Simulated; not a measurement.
## Geometry relaxation, with input and output: C$_{3}$H$_{9}$Al (part 1 of 2)

System: C$_{3}$H$_{9}$Al.
Method: RKS PBE0-D4/def2-TZVP.

The geometry is a transition state displaced along its imaginary mode. The reaction was set up to form Al1–C5 and C2–C6 and to break Al1–C2 (atoms counted from 1 in the order of the input); sticks are drawn by distance alone. Figures and captions count atoms from 1; the log counts them from 0 in places.

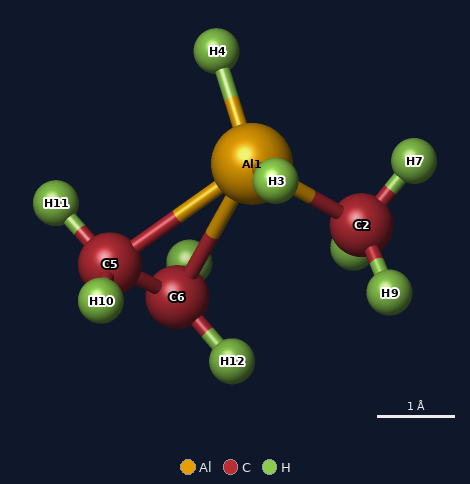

*The starting structure (ball-and-stick view, seen at a tilt; atoms are numbered from 1 in the order of the input). Sticks mark near contacts.*

**Input**
```yaml
crystal:
  periodic: [false, false, false]
  atoms:
    - {symbol: Al, position_ang: [-0.720940, -0.832931, -0.131718]}
    - {symbol: C, position_ang: [0.816884, -0.952821, 1.032369]}
    - {symbol: H, position_ang: [-0.513270, -1.871026, -1.361554]}
    - {symbol: H, position_ang: [-2.153722, -0.799116, 0.627861]}
    - {symbol: C, position_ang: [-0.590212, 1.238695, -1.131733]}
    - {symbol: C, position_ang: [0.323917, 1.274623, -0.201814]}
    - {symbol: H, position_ang: [0.479805, -1.821007, 1.587633]}
    - {symbol: H, position_ang: [1.103177, -0.143481, 1.742365]}
    - {symbol: H, position_ang: [1.700289, -1.171352, 0.421324]}
    - {symbol: H, position_ang: [-0.348346, 0.949683, -2.161130]}
    - {symbol: H, position_ang: [-1.613310, 1.585917, -0.915213]}
    - {symbol: H, position_ang: [1.392748, 0.986507, -0.358680]}
    - {symbol: H, position_ang: [0.122880, 1.556409, 0.850191]}
basis:
  gaussian: {orbitals: def2-TZVP}
hamiltonian: {xc: pbe0, dispersion: d4}
relax: {f_tol: 0.005, max_steps: 200}
```

Machine: 4 threads of Arm Neoverse V2, 23 GiB of memory available, shared host.

Command:
```bash
dft run in.yaml --threads 4 --pin off --events-out ev --progress --plain --max-ram 9574MiB
```

**Log**
```
Functional definition: PBE0
  name "PBE0"
  cite "Adamo & Barone, J. Chem. Phys. 110, 6158 (1999) doi:10.1063/1.478522"
  cite "Perdew, Burke & Ernzerhof, Phys. Rev. Lett. 77, 3865 (1996) doi:10.1103/PhysRevLett.77.3865"
  parent pbe
  parameter a = 0.25
  parameter kappa = 0.804
  parameter beta = 0.06672455060314922
  exchange = (1 - a)*pbe_x(kappa = kappa, mu = beta*pi^2/3) + a*exact_x
  correlation = pbe_c(beta = beta)
1215 factors; their error is unknown
mean field evaluation 1: about -9837.6080 eV, gradient 6.5e1 eV
mean field evaluation 2: about -9833.6333 eV, gradient 7.1e1 eV
mean field evaluation 4: about -9847.2254 eV, gradient 5.2e0 eV
mean field evaluation 8: about -9847.2905 eV, gradient 5.4e-2 eV
mean field evaluation 16: about -9847.2890 eV, gradient 7.8e-5 eV
mean field -9847.28896029 eV, -361.8811945585 hartree, gradient 1.4e-5 eV, S^2 0.000000; 0 other end points of the search recorded, 0 dependent functions left out
the calculation of the forces begins
reference -9847.28899584 eV, -361.8811958649 hartree; 20, 20 occupied and 164, 164 virtual orbitals, 1215 factors
relax step   1: F+E_penalty+E_count = -9847.49369267 eV  Δ(F+E_penalty+E_count) = +0.000e0 eV  max|allowed force component| = 2.699e0 eV/Å  Δτ_max = 0.0000 Å  (28 SCF iters, accepted)
these checks for a lower state are left out or cut short: starts, cluster_reference, orbital_swaps, neighbouring_geometries, increment
1215 factors; their error is unknown
mean field -9847.67747431 eV, -361.8954721852 hartree, gradient 2.0e-5 eV, S^2 0.000000; 0 other end points of the search recorded, 0 dependent functions left out
[... from here on the field's lines of each further geometry are left out, up to the last ...]
relax step   2: F+E_penalty+E_count = -9847.88000759 eV  Δ(F+E_penalty+E_count) = -3.863e-1 eV  max|allowed force component| = 9.136e-1 eV/Å  Δτ_max = 0.1948 Å  (30 SCF iters, accepted)
relax step   3: F+E_penalty+E_count = -9848.01460626 eV  Δ(F+E_penalty+E_count) = -1.346e-1 eV  max|allowed force component| = 6.937e-1 eV/Å  Δτ_max = 0.1935 Å  (31 SCF iters, accepted)
relax step   4: F+E_penalty+E_count = -9848.04873259 eV  Δ(F+E_penalty+E_count) = -3.413e-2 eV  max|allowed force component| = 3.899e-1 eV/Å  Δτ_max = 0.0773 Å  (31 SCF iters, accepted)
relax step   5: F+E_penalty+E_count = -9848.02927145 eV  Δ(F+E_penalty+E_count) = +1.946e-2 eV  max|allowed force component| = 6.770e-1 eV/Å  Δτ_max = 0.1785 Å  (30 SCF iters, rejected (line search))
relax step   6: F+E_penalty+E_count = -9848.06335212 eV  Δ(F+E_penalty+E_count) = -1.462e-2 eV  max|allowed force component| = 1.636e-1 eV/Å  Δτ_max = 0.0861 Å  (29 SCF iters, accepted)
relax step   7: F+E_penalty+E_count = -9848.07018194 eV  Δ(F+E_penalty+E_count) = -6.830e-3 eV  max|allowed force component| = 6.763e-2 eV/Å  Δτ_max = 0.0999 Å  (29 SCF iters, accepted)
relax step   8: F+E_penalty+E_count = -9848.07508780 eV  Δ(F+E_penalty+E_count) = -4.906e-3 eV  max|allowed force component| = 2.211e-1 eV/Å  Δτ_max = 0.1464 Å  (29 SCF iters, accepted)
relax step   9: F+E_penalty+E_count = -9848.08016332 eV  Δ(F+E_penalty+E_count) = -5.076e-3 eV  max|allowed force component| = 1.320e-1 eV/Å  Δτ_max = 0.0491 Å  (29 SCF iters, accepted)
relax step  10: F+E_penalty+E_count = -9848.08400814 eV  Δ(F+E_penalty+E_count) = -3.845e-3 eV  max|allowed force component| = 8.851e-2 eV/Å  Δτ_max = 0.1197 Å  (29 SCF iters, accepted)
relax step  11: F+E_penalty+E_count = -9848.08531674 eV  Δ(F+E_penalty+E_count) = -1.309e-3 eV  max|allowed force component| = 1.005e-1 eV/Å  Δτ_max = 0.0870 Å  (28 SCF iters, accepted)
relax step  12: F+E_penalty+E_count = -9848.08800912 eV  Δ(F+E_penalty+E_count) = -2.692e-3 eV  max|allowed force component| = 5.840e-2 eV/Å  Δτ_max = 0.0426 Å  (30 SCF iters, accepted)
relax step  13: F+E_penalty+E_count = -9848.08882173 eV  Δ(F+E_penalty+E_count) = -8.126e-4 eV  max|allowed force component| = 1.729e-2 eV/Å  Δτ_max = 0.0283 Å  (30 SCF iters, accepted)
relax step  14: F+E_penalty+E_count = -9848.08919944 eV  Δ(F+E_penalty+E_count) = -3.777e-4 eV  max|allowed force component| = 1.824e-2 eV/Å  Δτ_max = 0.0348 Å  (29 SCF iters, accepted)
relax step  15: F+E_penalty+E_count = -9848.08943560 eV  Δ(F+E_penalty+E_count) = -2.362e-4 eV  max|allowed force component| = 5.031e-2 eV/Å  Δτ_max = 0.0559 Å  (29 SCF iters, accepted)
relax step  16: F+E_penalty+E_count = -9848.08961986 eV  Δ(F+E_penalty+E_count) = -1.843e-4 eV  max|allowed force component| = 2.922e-2 eV/Å  Δτ_max = 0.0091 Å  (31 SCF iters, accepted)
relax step  17: F+E_penalty+E_count = -9848.08978913 eV  Δ(F+E_penalty+E_count) = -1.693e-4 eV  max|allowed force component| = 1.501e-2 eV/Å  Δτ_max = 0.0261 Å  (30 SCF iters, accepted)
relax step  18: F+E_penalty+E_count = -9848.08989521 eV  Δ(F+E_penalty+E_count) = -1.061e-4 eV  max|allowed force component| = 1.322e-2 eV/Å  Δτ_max = 0.0376 Å  (29 SCF iters, accepted)
relax step  19: F+E_penalty+E_count = -9848.08985857 eV  Δ(F+E_penalty+E_count) = +3.664e-5 eV  max|allowed force component| = 3.063e-2 eV/Å  Δτ_max = 0.0506 Å  (29 SCF iters, rejected (line search))
relax step  20: F+E_penalty+E_count = -9848.08997200 eV  Δ(F+E_penalty+E_count) = -7.679e-5 eV  max|allowed force component| = 1.225e-2 eV/Å  Δτ_max = 0.0247 Å  (29 SCF iters, accepted)
relax step  21: F+E_penalty+E_count = -9848.09000251 eV  Δ(F+E_penalty+E_count) = -3.052e-5 eV  max|allowed force component| = 2.633e-2 eV/Å  Δτ_max = 0.0378 Å  (29 SCF iters, accepted)
relax step  22: F+E_penalty+E_count = -9848.09004125 eV  Δ(F+E_penalty+E_count) = -3.874e-5 eV  max|allowed force component| = 2.363e-2 eV/Å  Δτ_max = 0.0028 Å  (30 SCF iters, accepted)
relax step  23: F+E_penalty+E_count = -9848.09013425 eV  Δ(F+E_penalty+E_count) = -9.300e-5 eV  max|allowed force component| = 1.965e-2 eV/Å  Δτ_max = 0.0270 Å  (30 SCF iters, accepted)
relax step  24: F+E_penalty+E_count = -9848.08366595 eV  Δ(F+E_penalty+E_count) = +6.468e-3 eV  max|allowed force component| = 2.627e-1 eV/Å  Δτ_max = 0.1954 Å  (29 SCF iters, rejected (line search))
relax step  25: F+E_penalty+E_count = -9848.09006210 eV  Δ(F+E_penalty+E_count) = +7.215e-5 eV  max|allowed force component| = 3.295e-2 eV/Å  Δτ_max = 0.0038 Å  (31 SCF iters, rejected (line search))
relax step  26: F+E_penalty+E_count = -9848.09014589 eV  Δ(F+E_penalty+E_count) = -1.165e-5 eV  max|allowed force component| = 7.124e-3 eV/Å  Δτ_max = 0.0018 Å  (31 SCF iters, accepted)
relax step  27: F+E_penalty+E_count = -9848.09021955 eV  Δ(F+E_penalty+E_count) = -7.365e-5 eV  max|allowed force component| = 4.046e-3 eV/Å  Δτ_max = 0.0235 Å  (30 SCF iters, accepted)
relax step  28: F+E_penalty+E_count = -9848.09033681 eV  Δ(F+E_penalty+E_count) = -1.173e-4 eV  max|allowed force component| = 2.671e-3 eV/Å  Δτ_max = 0.0274 Å  (29 SCF iters, accepted)
relax step  29: F+E_penalty+E_count = -9848.09052037 eV  Δ(F+E_penalty+E_count) = -1.836e-4 eV  max|allowed force component| = 1.015e-2 eV/Å  Δτ_max = 0.0402 Å  (29 SCF iters, accepted)
relax step  30: F+E_penalty+E_count = -9848.07827024 eV  Δ(F+E_penalty+E_count) = +1.225e-2 eV  max|allowed force component| = 3.406e-1 eV/Å  Δτ_max = 0.1973 Å  (29 SCF iters, rejected (line search))
relax step  31: F+E_penalty+E_count = -9848.09014554 eV  Δ(F+E_penalty+E_count) = +3.748e-4 eV  max|allowed force component| = 5.209e-2 eV/Å  Δτ_max = 0.0169 Å  (30 SCF iters, rejected (line search))
relax step  32: F+E_penalty+E_count = -9848.09060509 eV  Δ(F+E_penalty+E_count) = -8.473e-5 eV  max|allowed force component| = 3.750e-3 eV/Å  Δτ_max = 0.0085 Å  (30 SCF iters, accepted)
relax step  33: F+E_penalty+E_count = -9848.09097684 eV  Δ(F+E_penalty+E_count) = -3.717e-4 eV  max|allowed force component| = 2.272e-2 eV/Å  Δτ_max = 0.0545 Å  (29 SCF iters, accepted)
relax step  34: F+E_penalty+E_count = -9848.08758981 eV  Δ(F+E_penalty+E_count) = +3.387e-3 eV  max|allowed force component| = 2.122e-1 eV/Å  Δτ_max = 0.1463 Å  (28 SCF iters, rejected (line search))
relax step  35: F+E_penalty+E_count = -9848.07400694 eV  Δ(F+E_penalty+E_count) = +1.697e-2 eV  max|allowed force component| = 4.441e-1 eV/Å  Δτ_max = 0.0485 Å  (30 SCF iters, rejected (line search))
relax step  36: F+E_penalty+E_count = -9848.09120429 eV  Δ(F+E_penalty+E_count) = -2.275e-4 eV  max|allowed force component| = 5.120e-3 eV/Å  Δτ_max = 0.0175 Å  (30 SCF iters, accepted)
relax step  37: F+E_penalty+E_count = -9848.09186232 eV  Δ(F+E_penalty+E_count) = -6.580e-4 eV  max|allowed force component| = 4.226e-2 eV/Å  Δτ_max = 0.0745 Å  (28 SCF iters, accepted)
relax step  38: F+E_penalty+E_count = -9848.09166178 eV  Δ(F+E_penalty+E_count) = +2.005e-4 eV  max|allowed force component| = 1.256e-1 eV/Å  Δτ_max = 0.0742 Å  (29 SCF iters, rejected (line search))
relax step  39: F+E_penalty+E_count = -9848.09239935 eV  Δ(F+E_penalty+E_count) = -5.370e-4 eV  max|allowed force component| = 4.207e-2 eV/Å  Δτ_max = 0.0360 Å  (29 SCF iters, accepted)
relax step  40: F+E_penalty+E_count = -9848.09305307 eV  Δ(F+E_penalty+E_count) = -6.537e-4 eV  max|allowed force component| = 5.734e-2 eV/Å  Δτ_max = 0.0544 Å  (28 SCF iters, accepted)
relax step  41: F+E_penalty+E_count = -9848.09345982 eV  Δ(F+E_penalty+E_count) = -4.068e-4 eV  max|allowed force component| = 8.068e-2 eV/Å  Δτ_max = 0.0595 Å  (29 SCF iters, accepted)
relax step  42: F+E_penalty+E_count = -9848.09324344 eV  Δ(F+E_penalty+E_count) = +2.164e-4 eV  max|allowed force component| = 9.628e-2 eV/Å  Δτ_max = 0.0441 Å  (29 SCF iters, rejected (line search))
relax step  43: F+E_penalty+E_count = -9848.09445605 eV  Δ(F+E_penalty+E_count) = -9.962e-4 eV  max|allowed force component| = 3.267e-2 eV/Å  Δτ_max = 0.0215 Å  (30 SCF iters, accepted)
relax step  44: F+E_penalty+E_count = -9848.09509699 eV  Δ(F+E_penalty+E_count) = -6.409e-4 eV  max|allowed force component| = 3.672e-2 eV/Å  Δτ_max = 0.0617 Å  (29 SCF iters, accepted)
relax step  45: F+E_penalty+E_count = -9848.09527744 eV  Δ(F+E_penalty+E_count) = -1.805e-4 eV  max|allowed force component| = 7.471e-2 eV/Å  Δτ_max = 0.0931 Å  (27 SCF iters, accepted)
relax step  46: F+E_penalty+E_count = -9848.09586340 eV  Δ(F+E_penalty+E_count) = -5.860e-4 eV  max|allowed force component| = 2.258e-2 eV/Å  Δτ_max = 0.0204 Å  (30 SCF iters, accepted)
relax step  47: F+E_penalty+E_count = -9848.09601177 eV  Δ(F+E_penalty+E_count) = -1.484e-4 eV  max|allowed force component| = 2.200e-2 eV/Å  Δτ_max = 0.0213 Å  (29 SCF iters, accepted)
relax step  48: F+E_penalty+E_count = -9848.09617138 eV  Δ(F+E_penalty+E_count) = -1.596e-4 eV  max|allowed force component| = 2.959e-2 eV/Å  Δτ_max = 0.0494 Å  (29 SCF iters, accepted)
relax step  49: F+E_penalty+E_count = -9848.09618533 eV  Δ(F+E_penalty+E_count) = -1.395e-5 eV  max|allowed force component| = 2.872e-2 eV/Å  Δτ_max = 0.0430 Å  (29 SCF iters, accepted)
relax step  50: F+E_penalty+E_count = -9848.09630597 eV  Δ(F+E_penalty+E_count) = -1.206e-4 eV  max|allowed force component| = 2.154e-2 eV/Å  Δτ_max = 0.0129 Å  (31 SCF iters, accepted)
relax step  51: F+E_penalty+E_count = -9848.09638779 eV  Δ(F+E_penalty+E_count) = -8.182e-5 eV  max|allowed force component| = 6.314e-3 eV/Å  Δτ_max = 0.0093 Å  (31 SCF iters, accepted)
relax step  52: F+E_penalty+E_count = -9848.09642328 eV  Δ(F+E_penalty+E_count) = -3.549e-5 eV  max|allowed force component| = 7.851e-3 eV/Å  Δτ_max = 0.0128 Å  (29 SCF iters, accepted)
relax step  53: F+E_penalty+E_count = -9848.09644961 eV  Δ(F+E_penalty+E_count) = -2.633e-5 eV  max|allowed force component| = 2.344e-2 eV/Å  Δτ_max = 0.0354 Å  (29 SCF iters, accepted)
relax step  54: F+E_penalty+E_count = -9848.09646753 eV  Δ(F+E_penalty+E_count) = -1.792e-5 eV  max|allowed force component| = 1.252e-2 eV/Å  Δτ_max = 0.0041 Å  (31 SCF iters, accepted)
the calculation of the forces begins
reference -9847.89436135 eV, -361.9034426372 hartree; 20, 20 occupied and 164, 164 virtual orbitals, 1215 factors
relax step  55: F+E_penalty+E_count = -9848.09648014 eV  Δ(F+E_penalty+E_count) = -1.261e-5 eV  max|allowed force component| = 4.035e-3 eV/Å  Δτ_max = 0.0047 Å  (31 SCF iters, accepted)
1215 factors; their error is unknown
mean field evaluation 416: about -9847.8943 eV, gradient 6.4e-4 eV
```

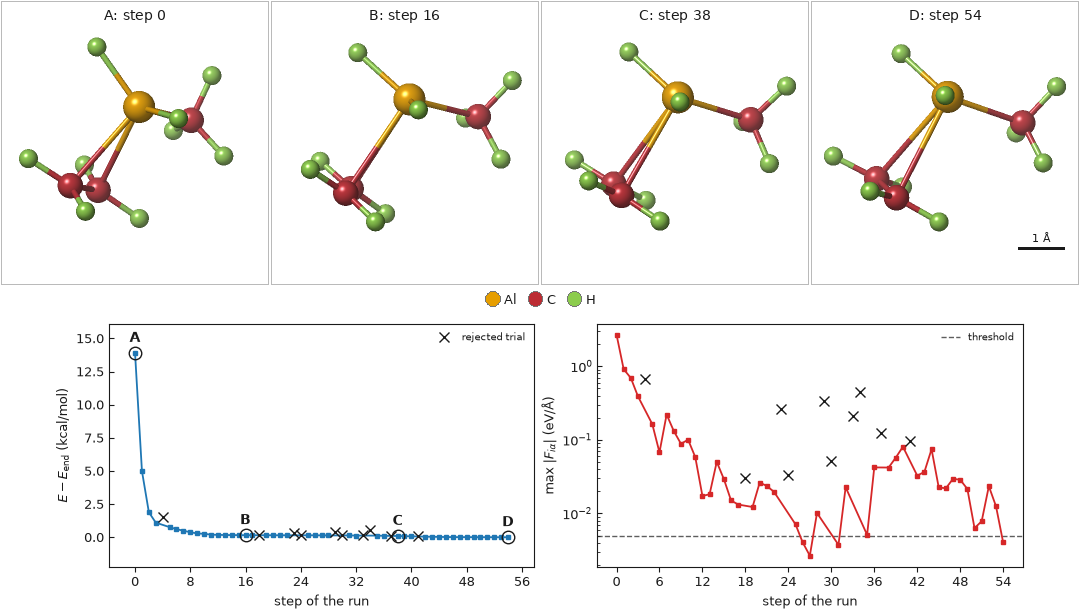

*Frames of the relaxation (ball-and-stick view, seen at a tilt) above the curves, on which the letters mark them (the first geometry is step 0 here and step 1 in the log).*
